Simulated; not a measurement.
# Se on the Cl site in ZnCl₂: how the atoms around it move

Se on the Cl site in ZnCl₂, a crystal with space group I4̄2d: neutral, in a supercell of 72 atoms whose total spin moment was set to 1 μB. The atoms were relaxed with LDA.

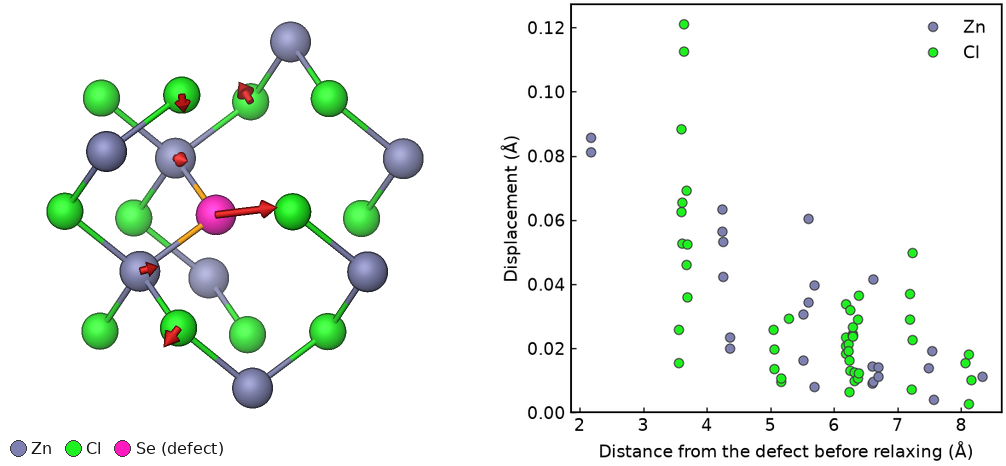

Left: the surroundings of the defect before relaxing, with arrows 5 times as long as the displacements. Right: how far each other atom moves.

The nearest neighbours of the Se atom are two Zn. Their distance from it grows from 2.17 to 2.35 Å on average. Se itself leaves the site's centre by 0.41 Å. The largest displacement of another atom is 0.12 Å; beyond 6.0 Å, half the shortest distance between a defect and its periodic image, no atom moves by more than 0.05 Å.

Cost of the run (relaxation of atoms, LDA, spin-polarised, Zn24SeCl47, 72 atoms, k-mesh 1×1×1, cutoff 420 eV): 8.9 min of wall time on 4 threads of Arm Neoverse V1, shared host.
